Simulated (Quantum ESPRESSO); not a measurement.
# Neighbours in YNi₅, shell by shell

YNi₅ (space group P6/mmm, No. 191); a = 4.756 Å and c = 3.851 Å. This is the relaxed structure, by LDA in Quantum ESPRESSO.

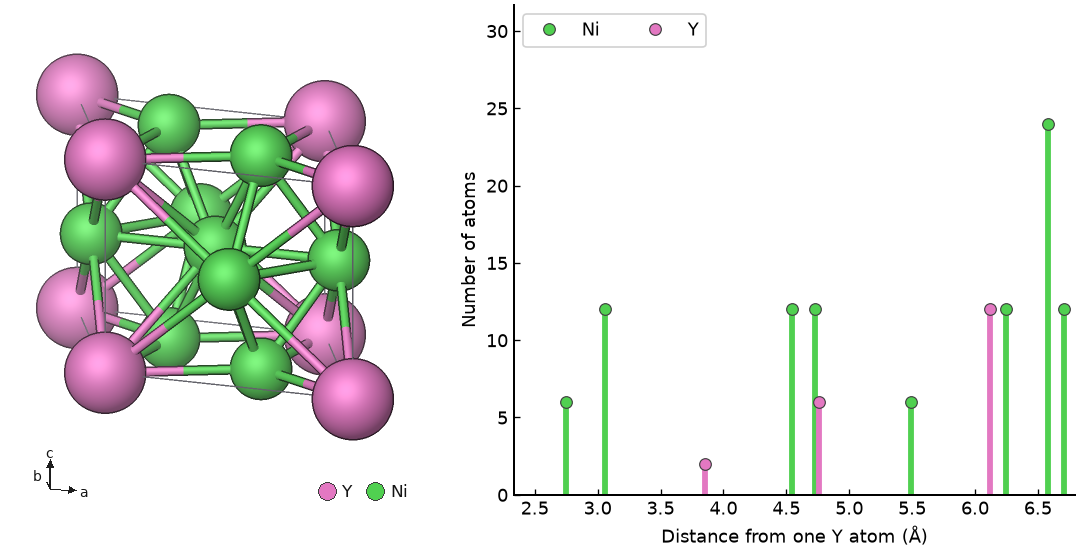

Counting outward from one Y, the atoms come in shells: 6 Ni at 2.75 Å, 12 Ni at 3.06 Å, 2 Y at 3.85 Å and 12 Ni at 4.55 Å. These are the distances at which a pair distribution function of the crystal peaks. The nearest other Y atoms lie 3.85 Å away, 1.40 times as far as the first shell.

| distance (Å) | element | atoms |
| --- | --- | --- |
| 2.746 | Ni | 6 |
| 3.060 | Ni | 12 |
| 3.851 | Y | 2 |
| 4.547 | Ni | 12 |
| 4.730 | Ni | 12 |
| 4.756 | Y | 6 |
| 5.492 | Ni | 6 |
| 6.120 | Y | 12 |
| 6.247 | Ni | 12 |
| 6.580 | Ni | 24 |
| 6.708 | Ni | 12 |

Measured cost: 14 min on 4 MPI ranks of Arm Neoverse V2, shared host (Quantum ESPRESSO's pw.x, cell relaxation, LDA, spin-polarised, YNi5, 6 atoms, k-mesh 6×6×6, cutoff 1333.4 eV).

[This study's Quantum ESPRESSO runs used version 7.5.]
